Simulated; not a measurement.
# Heat capacity of LiF from its phonons

Griceite (LiF, space group Fm3̄m, No. 225), with a = 3.907 Å. The phonons behind the curve were computed with LDA from displaced atoms in supercells that cover an 8 × 8 × 8 mesh of wavevectors (a plane-wave cutoff of 420 eV and 8 × 8 × 8 k-points for the unit cell), at the computed lattice constants.

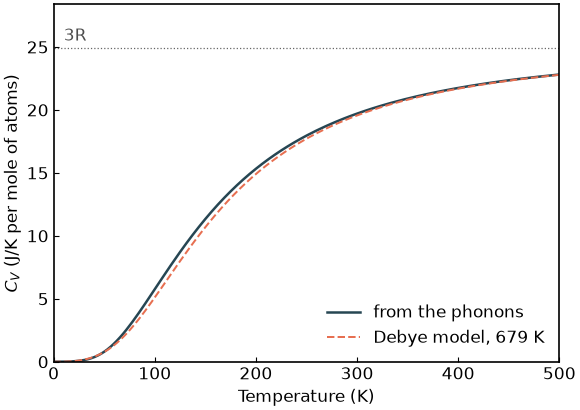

At 300 K the heat capacity is 19.7 J/K per mole of atoms, 79 % of the classical 3R = 24.9. It passes half of the classical value at 162 K. The highest phonon frequency is 668 cm⁻¹, which corresponds to 961 K: far below that temperature the stiffest modes are hardly excited. The dashed line is a Debye model with 679 K, taken from the second moment of the spectrum. It departs most near 122 K, where it is 0.7 J/K lower than the sum over the computed modes. The calculation is harmonic and at constant volume, so a measured heat capacity at constant pressure lies somewhat higher at high temperature.

The run (finite-displacement phonons and thermal conductivity, LDA, LiF, 2 atoms in the unit cell, k-mesh 8×8×8, cutoff 420 eV, q-mesh 8×8×8, third-order supercell 4×4×4, dense mesh 27×27×27) took 81 s on 1 × NVIDIA GB200 with 18 threads of Arm Neoverse V2, shared host.
